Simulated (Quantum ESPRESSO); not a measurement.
# Vibrational modes of GaP

GaP (space group P6₃mc, No. 186), a = 3.885 Å and c = 6.395 Å. Drawn is one of the zone-centre modes. The arrows give direction and relative size of each atom's displacement. Modes computed with PBE in Quantum ESPRESSO (a plane-wave cutoff of 1088 eV and 6 × 6 × 4 k-points), at the computed lattice constants.

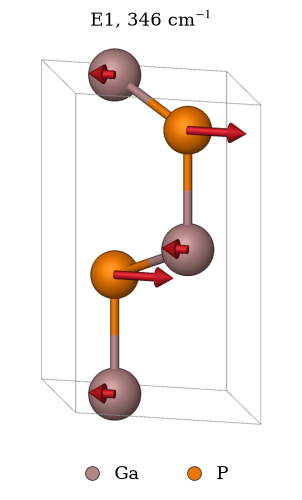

The E1 mode at 346 cm⁻¹ is twofold, so the motion can also point elsewhere; in it P has 69 % of the kinetic energy. It absorbs infrared light. For polar vibrations these are the transverse frequencies; the longitudinal partner, which the crystal's own electric field lifts, lies higher.

Measured cost of this study's runs, whether or not they are used above (PBE, GaP, 4 atoms, k-mesh 6×6×4, cutoff 80 Ry), on shared hosts:

| program | run | hardware | wall time |
| --- | --- | --- | --- |
| Quantum ESPRESSO's pw.x | SCF | 8 MPI ranks of Arm Neoverse V2 | 9.6 s |
| Quantum ESPRESSO's ph.x | phonons by linear response | 8 MPI ranks of Arm Neoverse V2 | 7.5 min |
| Quantum ESPRESSO's dynmat.x | zone-centre modes, IR and Raman | 1 thread of Arm Neoverse V2 | 0.47 s |

Each time is that of one step. Some steps read the files of earlier runs, which need not all be listed here.

[This study's Quantum ESPRESSO runs used version 7.5.]
